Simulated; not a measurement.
# F on Sc (001), part 3 of 4

This session takes Sc and sets out to prepare the clean (001) slab, then compare the adsorption sites of F.

DFT PBEsol, scalar-relativistic, plane waves, PAW. The steps go on from the part before.

### Step 5. F put at a hollow (nearest Sc) site

Contents of input.yaml:

```yaml
crystal:
  lattice:
    - [3.2769193512, 0.0, 0.0]
    - [-1.6384596756, 2.8378954042, 0.0]
    - [0.0, 0.0, 29.1650156205]
  atoms:
    - { symbol: Sc, position: [0.6666666667, 0.3333333333, 0.2914450693] }
    - { symbol: Sc, position: [0.3333333333, 0.6666666667, 0.3785787071] }
    - { symbol: Sc, position: [0.6666666667, 0.3333333333, 0.4663025359] }
    - { symbol: Sc, position: [0.3333333333, 0.6666666667, 0.5539529349] }
    - { symbol: Sc, position: [0.6666666667, 0.3333333333, 0.6384653815] }
    - { symbol: F, position: [0.0, 0.0, 0.681667827] }
basis:
  ecutwfc: 420
kpoints:
  mp_grid: { grid: [9, 9, 1] }
hamiltonian:
  xc: pbesol
scf:
  occupations: { method: gaussian, width: 0.1 }
output:
  forces: true
  eigenvalues: true
relax:
  adjacent_minimum: "off"
  f_tol: 0.03
  max_steps: 70
  constraints: [{ sites: [0, 1] }]
efield:
  axis: 3
  dipole_correction: true
```

Log:

```text
Warning: RAYON_NUM_THREADS=1 ignored (pool sized by the plan → 1); use --threads N
Engine: dft, aarch64-unknown-linux-gnu
Pseudopotentials: kind: paw
Pseudopotential: Sc, paw, valence charge 11, recommended cutoff 420 eV (normal), Sc.paw
Pseudopotential: F, paw, valence charge 7, recommended cutoff 420 eV (normal), F.paw
Functional definition: PBEsol
  exchange = pbesol_x
  correlation = pbesol_c
Crystal: 6 atoms, lattice volume = 271.222 Å³
Basis set: ecut = 420 eV, 5413 PW (Γ), exchange–correlation on 48×48×400 points (8 copies of the dense FFT grid, shifted against one another)
Bands: 38, of which v1, the nominal top of the filled ones, is band 31 counted from 1 (30 counted from 0)
Symmetry: 6 space group operations
Space group: P3m1 (ITA 156), of the structure as read, at distance tolerance 6.5e-5 Å
k-points: 12 of 81 (time reversal used)
Non-local potential: Sc, projectors of the file, l = 0: 3, l = 1: 2, l = 2: 3, l = 3: 1
Non-local potential: F, projectors of the file, l = 0: 2, l = 1: 2, l = 2: 1
PAW form: soft (Blöchl's): semilocal exchange-correlation on the pseudo side does not see the compensation charge
PAW frozen core: Sc, regenerated for the run's functional, and the local potential with it (the file was generated under x = pbe(κ = 0.804, μ = 0.2195149727645171), c = pbe(β = 0.06672455060314922))
PAW frozen core: F, regenerated for the run's functional, and the local potential with it (the file was generated under x = pbe(κ = 0.804, μ = 0.2195149727645171), c = pbe(β = 0.06672455060314922))
PAW one-centre angular grid: Sc, 590 points (default); XC on 64 Gauss nodes
PAW one-centre angular grid: F, 110 points (default); XC on 64 Gauss nodes
Initial density: superposition of atomic densities (neutral atoms: chi_scale 0, normalization atom), corrected by the library's trained network
Initial wavefunctions: pseudopotential atomic-orbital guess
Functional: x = pbesol(κ = 0.804, μ = 0.12345679012345678), c = pbesol(β = 0.046)
SCF iter   1: F=—  HF=-11358.912799 eV  |F-HF|=—  |Δ(HF+E_count)|=         —  Δρ=1.82e-2  dr2=4.86e1  ethr=1.77e-3  p=0.013 e·Å  D=8.93e-3 V/Å  ΔV_dip=-0.26 eV  dr2_dipole=2.81e1  V_vac-E_F(+/−)=3.57/3.83 eV  ⟨swp⟩=7.4  Hψ=2099  notcnv=0
efield: sawtooth ramp at fractional position 0.9366 (placed from the atoms, in the widest stretch of the axis that holds none; the zero of the levels goes with the place), width 0.1000; the density the first Hamiltonian is built on has a dipole p = 0.013 e·Å; the dipole correction subtracts the counter field D = 8.93e-3 V/Å, which shifts the + side's vacuum level by -0.26 eV against the − side's; the planar-averaged density in the ramp window peaks in size at 6.7e-5 e/Å³
preconditioner: auto → LDOS  [metal: Δε(μ)=0.012 eV  Ē_g=3.800 eV  σ=0.100 eV  W_gap=0.07  n_scr=18 (ndim 8)  ℏωp=10.1 eV  f_vac=0.498  D(μ)=12.00/eV (n_scr^D=128)  β→1.0]
SCF iter   2: F=—  HF=-11358.544954 eV  |F-HF|=—  |Δ(HF+E_count)|=   3.68e-1  Δρ=6.29e-3  dr2=2.06e0  ethr=1.77e-3  p=-0.084 e·Å  D=-5.58e-2 V/Å  ΔV_dip=1.63 eV  dr2_dipole=1.41e0  V_vac-E_F(+/−)=4.94/3.32 eV  ⟨swp⟩=2.3  Hψ=623  notcnv=0  defer=14
SCF iter   3: F=—  HF=-11358.519643 eV  |F-HF|=—  |Δ(HF+E_count)|=   2.53e-2  Δρ=2.58e-3  dr2=5.75e-1  ethr=1.77e-3  p=-0.063 e·Å  D=-4.19e-2 V/Å  ΔV_dip=1.22 eV  dr2_dipole=3.16e-1  V_vac-E_F(+/−)=4.77/3.54 eV  ⟨swp⟩=2.0  Hψ=493  notcnv=0  defer=14
SCF iter   4: F=—  HF=-11358.517677 eV  |F-HF|=—  |Δ(HF+E_count)|=   1.97e-3  Δρ=7.04e-4  dr2=1.34e-2  ethr=9.27e-4  p=-0.067 e·Å  D=-4.47e-2 V/Å  ΔV_dip=1.31 eV  dr2_dipole=4.92e-3  V_vac-E_F(+/−)=4.83/3.53 eV  ⟨swp⟩=1.0  Hψ=465  notcnv=0  defer=13
SCF iter   5: F=—  HF=-11358.517467 eV  |F-HF|=—  |Δ(HF+E_count)|=   2.10e-4  Δρ=2.94e-4  dr2=3.66e-3  ethr=2.17e-5  p=-0.067 e·Å  D=-4.47e-2 V/Å  ΔV_dip=1.30 eV  dr2_dipole=2.56e-3  V_vac-E_F(+/−)=4.84/3.54 eV  ⟨swp⟩=1.1  Hψ=451  notcnv=0  defer=13
SCF iter   6: F=—  HF=-11358.517503 eV  |F-HF|=—  |Δ(HF+E_count)|=   3.60e-5  Δρ=1.21e-4  dr2=1.11e-4  ethr=5.90e-6  p=-0.066 e·Å  D=-4.43e-2 V/Å  ΔV_dip=1.29 eV  dr2_dipole=1.53e-5  V_vac-E_F(+/−)=4.85/3.56 eV  ⟨swp⟩=1.9  Hψ=457  notcnv=0  defer=13
SCF iter   7: F=—  HF=-11358.517522 eV  |F-HF|=—  |Δ(HF+E_count)|=   1.98e-5  Δρ=6.33e-5  dr2=4.65e-5  ethr=1.80e-7  p=-0.065 e·Å  D=-4.37e-2 V/Å  ΔV_dip=1.27 eV  dr2_dipole=4.34e-6  V_vac-E_F(+/−)=4.84/3.57 eV  ⟨swp⟩=2.2  Hψ=560  notcnv=0  defer=13
SCF iter   8: F=-11358.517510 eV  HF=-11358.517529 eV  |F-HF|=1.89e-5  |Δ(HF+E_count)|=   6.78e-6  Δρ=1.92e-5  dr2=1.54e-5  ethr=3.63e-8  p=-0.065 e·Å  D=-4.36e-2 V/Å  ΔV_dip=1.27 eV  dr2_dipole=5.49e-6  V_vac-E_F(+/−)=4.84/3.57 eV  ⟨swp⟩=12.5  Hψ=1728  notcnv=0
SCF 1 converged in 8 iterations: F = -11358.517510 eV  dr2 = 1.54e-5
relax step   1: F+E_penalty+E_count = -11358.51751025 eV  Δ(F+E_penalty+E_count) = +0.000e0 eV  max|allowed force component| = 1.291e0 eV/Å  Δτ_max = 0.0000 Å  (8 SCF iters, dr2 threshold 2.25e-5 eV, accepted)
Initial density: handed on by an earlier stage of this run
Initial wavefunctions: those handed on with the density
SCF iter   1: F=—  HF=-11358.706941 eV  |F-HF|=—  |Δ(HF+E_count)|=         —  Δρ=1.24e-2  dr2=1.92e1  ethr=3.10e-3  p=-0.065 e·Å  D=-4.36e-2 V/Å  ΔV_dip=1.27 eV  dr2_dipole=1.07e1  V_vac-E_F(+/−)=4.75/3.48 eV  ⟨swp⟩=4.1  Hψ=1032  notcnv=0  defer=1
efield: sawtooth ramp at fractional position 0.9366 (handed on by an earlier solve), width 0.1000; the density the first Hamiltonian is built on has a dipole p = -0.065 e·Å; the dipole correction subtracts the counter field D = -4.36e-2 V/Å, which shifts the + side's vacuum level by +1.27 eV against the − side's; the planar-averaged density in the ramp window peaks in size at 1.2e-6 e/Å³
preconditioner: auto → LDOS  [metal: Δε(μ)=0.022 eV  Ē_g=3.737 eV  σ=0.100 eV  W_gap=0.12  n_scr=18 (ndim 8)  ℏωp=10.1 eV  f_vac=0.494  D(μ)=14.04/eV (n_scr^D=142)  β→1.0]
SCF iter   2: F=—  HF=-11358.599747 eV  |F-HF|=—  |Δ(HF+E_count)|=   1.07e-1  Δρ=5.10e-3  dr2=6.06e-1  ethr=3.10e-3  p=-0.006 e·Å  D=-3.71e-3 V/Å  ΔV_dip=0.11 eV  dr2_dipole=3.82e-2  V_vac-E_F(+/−)=3.69/3.58 eV  ⟨swp⟩=1.5  Hψ=560  notcnv=0  defer=4
SCF iter   3: F=—  HF=-11358.590874 eV  |F-HF|=—  |Δ(HF+E_count)|=   8.87e-3  Δρ=1.76e-3  dr2=2.16e-2  ethr=9.77e-4  p=-0.009 e·Å  D=-5.75e-3 V/Å  ΔV_dip=0.17 eV  dr2_dipole=2.28e-4  V_vac-E_F(+/−)=3.75/3.58 eV  ⟨swp⟩=1.0  Hψ=445  notcnv=0  defer=9
SCF iter   4: F=—  HF=-11358.589993 eV  |F-HF|=—  |Δ(HF+E_count)|=   8.82e-4  Δρ=1.31e-3  dr2=1.99e-2  ethr=3.48e-5  p=-0.001 e·Å  D=-5.07e-4 V/Å  ΔV_dip=0.01 eV  dr2_dipole=3.00e-3  V_vac-E_F(+/−)=3.60/3.59 eV  ⟨swp⟩=2.6  Hψ=710  notcnv=0  defer=9
SCF iter   5: F=—  HF=-11358.589493 eV  |F-HF|=—  |Δ(HF+E_count)|=   4.99e-4  Δρ=4.81e-4  dr2=2.30e-3  ethr=3.21e-5  p=-0.002 e·Å  D=-1.44e-3 V/Å  ΔV_dip=0.04 eV  dr2_dipole=2.10e-4  V_vac-E_F(+/−)=3.63/3.58 eV  ⟨swp⟩=1.8  Hψ=457  notcnv=0  defer=9
SCF iter   6: F=—  HF=-11358.589449 eV  |F-HF|=—  |Δ(HF+E_count)|=   4.38e-5  Δρ=1.16e-4  dr2=5.20e-5  ethr=1.61e-7  p=-0.002 e·Å  D=-1.12e-3 V/Å  ΔV_dip=0.03 eV  dr2_dipole=1.94e-6  V_vac-E_F(+/−)=3.62/3.58 eV  ⟨swp⟩=10.6  Hψ=2248  notcnv=0
SCF iter   7: F=-11358.589447 eV  HF=-11358.589451 eV  |F-HF|=4.27e-6  |Δ(HF+E_count)|=   1.47e-6  Δρ=4.48e-5  dr2=9.38e-6  ethr=8.38e-8  p=-0.002 e·Å  D=-1.09e-3 V/Å  ΔV_dip=0.03 eV  dr2_dipole=2.97e-7  V_vac-E_F(+/−)=3.62/3.58 eV  ⟨swp⟩=6.2  Hψ=1609  notcnv=0
SCF 2 converged in 7 iterations: F = -11358.589447 eV  dr2 = 9.38e-6
relax step   2: F+E_penalty+E_count = -11358.58944650 eV  Δ(F+E_penalty+E_count) = -7.194e-2 eV  max|allowed force component| = 3.250e-1 eV/Å  Δτ_max = 0.1582 Å  (7 SCF iters, dr2 threshold 1.00e-4 eV, accepted)
SCF iter   1: F=—  HF=-11358.628782 eV  |F-HF|=—  |Δ(HF+E_count)|=         —  Δρ=5.33e-3  dr2=2.07e0  ethr=3.10e-3  p=-0.002 e·Å  D=-1.09e-3 V/Å  ΔV_dip=0.03 eV  dr2_dipole=8.58e-1  V_vac-E_F(+/−)=3.64/3.61 eV  ⟨swp⟩=3.0  Hψ=923  notcnv=0  defer=8
efield: sawtooth ramp at fractional position 0.9366 (handed on by an earlier solve), width 0.1000; the density the first Hamiltonian is built on has a dipole p = -0.002 e·Å; the dipole correction subtracts the counter field D = -1.09e-3 V/Å, which shifts the + side's vacuum level by +0.03 eV against the − side's; the planar-averaged density in the ramp window peaks in size at 2.0e-6 e/Å³
preconditioner: auto → LDOS  [metal: Δε(μ)=0.024 eV  Ē_g=3.872 eV  σ=0.100 eV  W_gap=0.13  n_scr=18 (ndim 8)  ℏωp=10.1 eV  f_vac=0.501  D(μ)=12.49/eV (n_scr^D=128)  β→1.0]
SCF iter   2: F=—  HF=-11358.603850 eV  |F-HF|=—  |Δ(HF+E_count)|=   2.49e-2  Δρ=1.52e-3  dr2=3.56e-2  ethr=3.10e-3  p=-0.003 e·Å  D=-1.79e-3 V/Å  ΔV_dip=0.05 eV  dr2_dipole=1.14e-5  V_vac-E_F(+/−)=3.62/3.57 eV  ⟨swp⟩=1.0  Hψ=552  notcnv=0  defer=8
SCF iter   3: F=—  HF=-11358.603569 eV  |F-HF|=—  |Δ(HF+E_count)|=   2.81e-4  Δρ=7.74e-4  dr2=1.27e-2  ethr=5.75e-5  p=-0.005 e·Å  D=-3.27e-3 V/Å  ΔV_dip=0.10 eV  dr2_dipole=3.28e-3  V_vac-E_F(+/−)=3.67/3.58 eV  ⟨swp⟩=2.0  Hψ=514  notcnv=0  defer=10
SCF iter   4: F=—  HF=-11358.603169 eV  |F-HF|=—  |Δ(HF+E_count)|=   4.00e-4  Δρ=2.51e-4  dr2=5.32e-4  ethr=2.04e-5  p=-0.004 e·Å  D=-2.56e-3 V/Å  ΔV_dip=0.07 eV  dr2_dipole=3.98e-6  V_vac-E_F(+/−)=3.65/3.57 eV  ⟨swp⟩=1.8  Hψ=518  notcnv=0  defer=10
SCF iter   5: F=—  HF=-11358.602978 eV  |F-HF|=—  |Δ(HF+E_count)|=   1.91e-4  Δρ=9.65e-5  dr2=7.04e-5  ethr=8.58e-7  p=-0.004 e·Å  D=-2.58e-3 V/Å  ΔV_dip=0.08 eV  dr2_dipole=1.37e-5  V_vac-E_F(+/−)=3.65/3.58 eV  ⟨swp⟩=2.0  Hψ=593  notcnv=0  defer=10
SCF iter   6: F=—  HF=-11358.602986 eV  |F-HF|=—  |Δ(HF+E_count)|=   7.92e-6  Δρ=3.57e-5  dr2=1.35e-5  ethr=1.14e-7  p=-0.004 e·Å  D=-2.44e-3 V/Å  ΔV_dip=0.07 eV  dr2_dipole=4.67e-9  V_vac-E_F(+/−)=3.65/3.58 eV  ⟨swp⟩=2.0  Hψ=524  notcnv=0  defer=10
SCF iter   7: F=-11358.602986 eV  HF=-11358.602987 eV  |F-HF|=9.75e-7  |Δ(HF+E_count)|=   1.44e-6  Δρ=1.19e-5  dr2=1.24e-6  ethr=1.06e-8  p=-0.004 e·Å  D=-2.38e-3 V/Å  ΔV_dip=0.07 eV  dr2_dipole=4.43e-7  V_vac-E_F(+/−)=3.65/3.58 eV  ⟨swp⟩=9.9  Hψ=1821  notcnv=0
SCF 3 converged in 7 iterations: F = -11358.602986 eV  dr2 = 1.24e-6
relax step   3: F+E_penalty+E_count = -11358.60298613 eV  Δ(F+E_penalty+E_count) = -1.354e-2 eV  max|allowed force component| = 2.676e-2 eV/Å  Δτ_max = 0.0781 Å  (7 SCF iters, dr2 threshold 6.60e-6 eV, accepted)
iter 1 solved again at ethr=2.04e-9 eV; its pass at ethr=3.10e-3 eV (dr2=1.26e-6 eV) is discarded
SCF iter   1: F=—  HF=-11358.602975 eV  |F-HF|=—  |Δ(HF+E_count)|=         —  Δρ=1.20e-5  dr2=1.28e-6  ethr=2.04e-9  p=-0.004 e·Å  D=-2.38e-3 V/Å  ΔV_dip=0.07 eV  dr2_dipole=4.69e-7  V_vac-E_F(+/−)=3.65/3.58 eV  ⟨swp⟩=1.0  Hψ=1200  notcnv=0
efield: sawtooth ramp at fractional position 0.9366 (handed on by an earlier solve), width 0.1000; the density the first Hamiltonian is built on has a dipole p = -0.004 e·Å; the dipole correction subtracts the counter field D = -2.38e-3 V/Å, which shifts the + side's vacuum level by +0.07 eV against the − side's; the planar-averaged density in the ramp window peaks in size at 1.4e-6 e/Å³
preconditioner: auto → LDOS  [metal: Δε(μ)=0.044 eV  Ē_g=3.873 eV  σ=0.100 eV  W_gap=0.24  n_scr=18 (ndim 8)  ℏωp=10.1 eV  f_vac=0.500  D(μ)=13.79/eV (n_scr^D=142)  β→1.0]
SCF iter   2: F=—  HF=-11358.602987 eV  |F-HF|=—  |Δ(HF+E_count)|=   1.21e-5  Δρ=7.58e-6  dr2=3.69e-7  ethr=2.04e-9  p=-0.004 e·Å  D=-2.37e-3 V/Å  ΔV_dip=0.07 eV  dr2_dipole=2.03e-8  V_vac-E_F(+/−)=3.65/3.58 eV  ⟨swp⟩=2.1  Hψ=615  notcnv=0
SCF iter   3: F=—  HF=-11358.602988 eV  |F-HF|=—  |Δ(HF+E_count)|=   7.23e-8  Δρ=4.59e-6  dr2=1.55e-7  ethr=5.96e-10  p=-0.004 e·Å  D=-2.36e-3 V/Å  ΔV_dip=0.07 eV  dr2_dipole=2.29e-9  V_vac-E_F(+/−)=3.65/3.58 eV  ⟨swp⟩=2.0  Hψ=757  notcnv=0
SCF iter   4: F=-11358.602988 eV  HF=-11358.602988 eV  |F-HF|=2.95e-9  |Δ(HF+E_count)|=   3.23e-8  Δρ=1.14e-6  dr2=2.28e-8  ethr=1.61e-10  p=-0.004 e·Å  D=-2.35e-3 V/Å  ΔV_dip=0.07 eV  dr2_dipole=6.78e-10  V_vac-E_F(+/−)=3.65/3.58 eV  ⟨swp⟩=3.9  Hψ=1323  notcnv=0
SCF 4 converged in 4 iterations: F = -11358.602988 eV  dr2 = 2.28e-8
relax step   4: F+E_penalty+E_count = -11358.60298755 eV  Δ(F+E_penalty+E_count) = -1.420e-6 eV  max|allowed force component| = 2.671e-2 eV/Å  Δτ_max = 0.0000 Å  (4 SCF iters, accepted)
SCF converged after 4 iterations
Free energy (F): -11358.602988 eV
Harris-Foulkes:  -11358.602988 eV  (|F-HF|=2.95e-9)
Internal energy: -11358.534043 eV  (E = F + TS)
E sigma→0 (E₀):  -11358.568515 eV
Entropy (-TS):   -0.068945 eV (-11.491 meV/atom)
Fermi energy:    2.580746 eV
Dipole field:    D = -0.002383 V/Å  (p = -0.003572 e·Å, saw-weighted, corrected)
Work function:   Φ+ = 3.6486 eV   Φ− = 3.5791 eV
Levels:          The Fermi level and band energies are counted from a zero that moves with the ramp; work functions are not
--- Per-component energies (eV) ---
  E_band       = -1282.710963
  E_kinetic    = 1507.927185
  E_local      = -56182.318623  (includes V_loc(G=0)·N_el)
  E_nonlocal   = 495.458409
  E_hartree    = 27141.562092
  E_xc         = -593.422979
  E_vxc        = -741.597166  (∫ρ·V_xc dr)
  E_paw        = -4853.746586  (= ΣΔE_a)
  E_vpaw       = -645.325333  (= ΣTr[D̂ρ^β])
  E_aug_tail   = 0.002062  (compensation charges beyond the density's cutoff)
  E_efield     = 0.000004  (sawtooth field / dipole correction)
  E_vefield    = 0.016729  (∫n·V_field dr)
  E_ewald      = 21125.316825
  E_core_change = 0.687568  (= ΣΔE_core)
  E_smearing   = -0.068945  (= −TS)
  E_closure    = -0.000000  (closes the sum)
  Σ components = -11358.602988   (vs F -11358.602988, Δ=0.00e0)
--- Forces (eV/Å), atoms counted from 1 ---
  atom   1  Sc     0.00000000     0.00000000     0.16111477
  atom   2  Sc     0.00000000     0.00000000    -0.15643142
  atom   3  Sc     0.00000000     0.00000000    -0.01420844
  atom   4  Sc    -0.00000000     0.00000000    -0.01306101
  atom   5  Sc    -0.00000000    -0.00000000    -0.00412902
  atom   6  F      0.00000000     0.00000000     0.02670595
  max |Σ_I F_I| component: 9.18e-6 eV/Å
--- Band table (eV; the first three rows and the last of 12) ---
  k-point 0: bands = ["-47.2139", "-46.9630", "-46.5134", "-46.4134", "-46.3377", "-26.1616", "-25.7720", "-25.7720", "-25.7678", "-25.5027", "-25.5027", "-25.3609", "-25.1166", "-25.0856", "-25.0856", "-24.9675", "-24.9675", "-24.9666", "-24.9164", "-24.9164", "-22.6499", "-4.8065", "-4.5091", "-4.5091", "-2.3482", "-1.6514", "-0.6699", "0.3727", "1.5361", "2.6355", "3.2583", "3.5488", "3.9672", "3.9672", "4.0663", "4.1238", "4.1238", "4.1457"]
  k-point 1: bands = ["-47.2086", "-46.9585", "-46.5081", "-46.4094", "-46.3335", "-26.1539", "-25.8270", "-25.7814", "-25.7608", "-25.5397", "-25.5110", "-25.3500", "-25.1505", "-25.0949", "-25.0852", "-25.0058", "-24.9750", "-24.9668", "-24.9451", "-24.9241", "-22.6256", "-4.7444", "-4.6117", "-4.5099", "-2.0778", "-1.3931", "-0.4280", "0.6015", "1.7015", "2.6697", "3.0432", "3.3885", "3.7220", "3.8043", "3.9090", "4.1206", "4.1327", "4.2204"]
  k-point 2: bands = ["-47.1952", "-46.9469", "-46.4948", "-46.3993", "-46.3228", "-26.1616", "-25.9297", "-25.8050", "-25.7436", "-25.6305", "-25.5319", "-25.3262", "-25.2389", "-25.1183", "-25.0928", "-25.0825", "-25.0275", "-24.9941", "-24.9645", "-24.9435", "-22.5717", "-4.8536", "-4.5778", "-4.5145", "-1.3220", "-0.6881", "0.2035", "1.1596", "2.0032", "2.5490", "2.7105", "3.0645", "3.1945", "3.2858", "3.7013", "3.9809", "4.1232", "4.2486"]
  k-point 11: bands = ["-47.1630", "-46.9191", "-46.4624", "-46.3752", "-46.2971", "-26.2753", "-25.9984", "-25.9221", "-25.7180", "-25.7098", "-25.7031", "-25.3342", "-25.3088", "-25.2769", "-25.1637", "-25.1470", "-25.1129", "-25.1031", "-25.0553", "-24.9807", "-22.4645", "-5.0489", "-4.7090", "-4.3140", "1.8744", "1.9710", "2.0632", "2.0709", "2.0724", "2.1235", "2.1672", "2.5071", "2.7377", "2.7828", "3.0824", "3.1028", "3.4269", "3.4590"]
--- Relaxed structure (4 steps of the walk, 4 accepted, 0 SCFs on fresh bases) ---
  F+E_penalty+E_count = -11358.60298755 eV   max|allowed force component| = 2.671e-2 eV/Å
  atoms:
    - { symbol: Sc, position: [0.6666666666666667, 0.33333333333333337, 0.2914450693000001] }
    - { symbol: Sc, position: [0.33333333333333337, 0.6666666666666667, 0.37857870710000013] }
    - { symbol: Sc, position: [0.6666666666666667, 0.33333333333333337, 0.4661884447162659] }
    - { symbol: Sc, position: [0.33333333333333337, 0.6666666666666667, 0.5540777837555951] }
    - { symbol: Sc, position: [0.6666666666666667, 0.33333333333333337, 0.64151532802254] }
    - { symbol: F, position: [-2.467162276908891e-17, -1.850371707681668e-17, 0.679600787281021] }
```

Wall time 47 s (1 thread of an Arm CPU, shared host); peak memory 0.53 GiB.

Step by step:

```csv
step,E - E(step 1) (eV/cell),largest force component (eV/Å)
1,0.0000,1.2913
2,-0.0719,0.3250
3,-0.0855,0.0268
4,-0.0855,0.0267
```

Step 1 is the start.

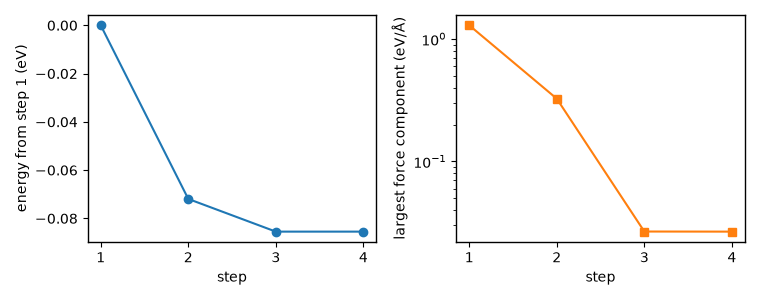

Energy and largest force along the relaxation.

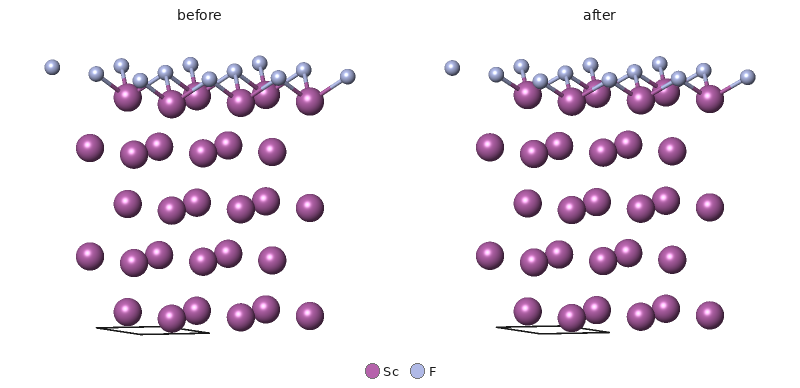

The structure before (left) and after (right) the relaxation, drawn at the same scale.

From the log: work function 3.65 eV (top face), 3.58 eV (bottom face).

(Part 3 of 4 ends here.)
